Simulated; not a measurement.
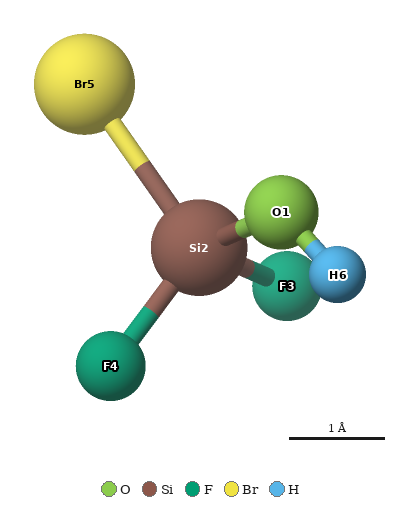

Fig. 1: The structure as given in the input (ball-and-stick view, seen at a tilt; atoms are numbered from 1 in the order of the input). Bond lengths as drawn: Br–Si 2.17 Å, F–Si 1.58 Å, H–O 0.96 Å and O–Si 1.61 Å.

**Run report: SiHBrOF₂, single-point calculation**

System: SiHBrOF₂.
Method: RKS BLYP-d4/def2-TZVPD.

The geometry comes from this level: PBE0-D4/def2-TZVP.

### Output
```
Functional definition: BLYP
  name "BLYP"
  cite "Becke, Phys. Rev. A 38, 3098 (1988) doi:10.1103/PhysRevA.38.3098"
  cite "Lee, Yang & Parr, Phys. Rev. B 37, 785 (1988) doi:10.1103/PhysRevB.37.785"
  parameter beta = 0.0042
  parameter a = 0.04918
  parameter b = 0.132
  parameter c = 0.2533
  parameter d = 0.349
  exchange = b88_x(beta = beta)
  correlation = lyp_c(a = a, b = b, c = c, d = d)
1324 factors; their error is unknown
mean field evaluation 1: about -85421.5881 eV, gradient 8.3e1 eV
mean field evaluation 2: about -85381.8048 eV, gradient 1.7e2 eV
mean field evaluation 4: about -85430.8871 eV, gradient 1.6e1 eV
mean field evaluation 8: about -85431.2447 eV, gradient 1.5e-1 eV
mean field evaluation 16: about -85431.2361 eV, gradient 3.0e-4 eV
mean field -85431.23607184 eV, -3139.5400182684 hartree, gradient 7.2e-5 eV, S^2 0.000000; 0 other end points of the search recorded, 0 dependent functions left out
reference -85431.23645504 eV, -3139.5400323509 hartree; 38, 38 occupied and 191, 191 virtual orbitals, 1324 factors
Total energy: -85431.58677621 eV, -3139.5529064164 hartree
```

This output came from the following input.

### Input
```yaml
crystal:
  periodic: [false, false, false]
  atoms:
    - {symbol: O, position_ang: [-0.901418, 0.400971, 0.829396]}
    - {symbol: Si, position_ang: [0.237408, -0.050143, -0.214596]}
    - {symbol: F, position_ang: [1.295542, -1.003600, 0.463217]}
    - {symbol: F, position_ang: [-0.373717, -0.872731, -1.413807]}
    - {symbol: Br, position_ang: [1.224900, 1.728249, -0.968355]}
    - {symbol: H, position_ang: [-1.440615, -0.266844, 1.257846]}
basis:
  gaussian: {orbitals: def2-TZVPD}
hamiltonian: {xc: {name: BLYP}, dispersion: d4}
```

Command:
```bash
dft run in.yaml --threads 4 --pin off --events-out ev --progress --plain --max-ram 10444MiB
```

### Summary

```json
{"quantity": "outcome", "value": "converged"}
{"quantity": "total energy", "value": "−85431.5868 eV"}
{"quantity": "mean-field energy", "value": "−85431.2365 eV"}
{"quantity": "dispersion energy", "value": "−0.3503 eV"}
{"quantity": "SCF solution under orbital rotations", "value": "stable"}
{"quantity": "hardware", "value": "4 threads of Arm Neoverse V1, 23 GiB of memory available, shared host"}
{"quantity": "wall time", "value": "3 s (CPU time 11 s)"}
{"quantity": "peak memory", "value": "0.33 GiB"}
```
